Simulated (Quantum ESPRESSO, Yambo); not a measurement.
Related calculations, starting from BaTiO3 (P4mm).

The database entry behind the starting cell differs from later determinations by our own check (c/a about 0.6 % short), so it need not match the best structure at ambient conditions.

```
Ba Ti O
1.0
     3.99980    0.00000    0.00000
     0.00000    3.99980    0.00000
     0.00000    0.00000    4.01800
Ba Ti O
1 1 3
Direct
  0.00000 0.00000 0.99989
  0.50000 0.50000 0.48411
  0.50000 0.50000 0.02584
  0.50000 0.00000 0.51658
  0.00000 0.50000 0.51658
```

Geometry: measured (diffraction); atoms relaxed with PBE. The runs that relaxed it are not among those shown. Spin-orbit coupling is left out unless a run names it.

G0W0 on PBE (4×4×4 mesh, Godby-Needs plasmon pole) with the bands raised and the other setting held. Program: Yambo 5.3.0.

```tsv
run	1000 / bands	G0W0 gap (eV)
288 bands, screening to 122.5 eV	3.472	3.262
211 bands, screening to 122.5 eV	4.739	3.282
87 bands, screening to 122.5 eV	11.49	3.361
53 bands, screening to 122.5 eV	18.87	3.394
35 bands, screening to 122.5 eV	28.57	3.557
```

**Question.** Fit the values against 1000 / bands by a straight line and predict the withheld run, 144 bands, screening to 122.5 eV (1000 / bands = 6.944). How good is the prediction?

Least squares: the means are x = 13.43 and y = 3.371 eV; Σ(x − x̄)(y − ȳ) = 4.82 and Σ(x − x̄)² = 437.3, so the slope is 0.01102.

G0W0: 3.223 +0.01102 x eV, with an r.m.s. residual of 0.019 eV. It predicts 3.300 eV; the run gave 3.313 eV, a miss of +0.013 eV, 4 % of the range of the series. The prediction is good.

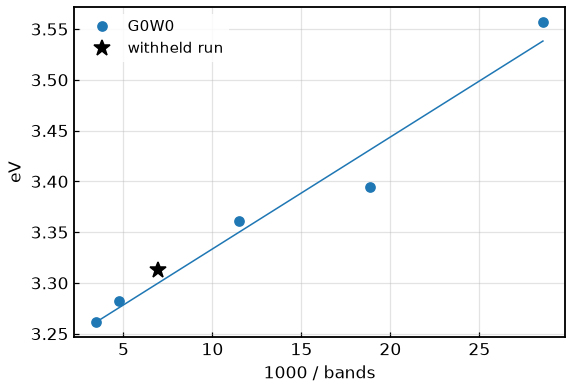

The fit and the withheld run.

An intercept here is a limit in this one setting alone. Bands and cutoff are coupled, so one setting never gives the basis limit.

Limits: not at the basis limit; no spin-orbit coupling; coarse k mesh.

Wall times in the study that this comes from, which may hold more runs than are used here (PBE, BaTiO3, 5 atoms, cutoff 76 Ry), all on 8 MPI ranks of Arm Neoverse V2, shared host:

| program | run | k-mesh | bands | wall time |
| --- | --- | --- | --- | --- |
| Quantum ESPRESSO's pw.x | SCF | 6×6×6 | – | 14 s |
| Quantum ESPRESSO's pw.x | states at fixed density | 4×4×4 | 288 | 49 s |

Each time is that of one step. Some steps read the files of earlier runs, which need not all be listed here.

[Paths, hosts, dates, memory and timing lines, banners, echoed tables and standing remarks are left out of the program output.]

[Logs are printed without paths, hosts, clocks, repeated set-up lines and the standing remarks that a program may print on its own settings, such as how far it seeks lower states.]

[Runs of the session that timed out or met a known fault of the program may be left out.]

[Hosts, paths, dates, database ids (printed as entryN), source tags and the programs' standing remarks are cut or masked in the printed files.]

[This study's Quantum ESPRESSO runs used version 7.5.]
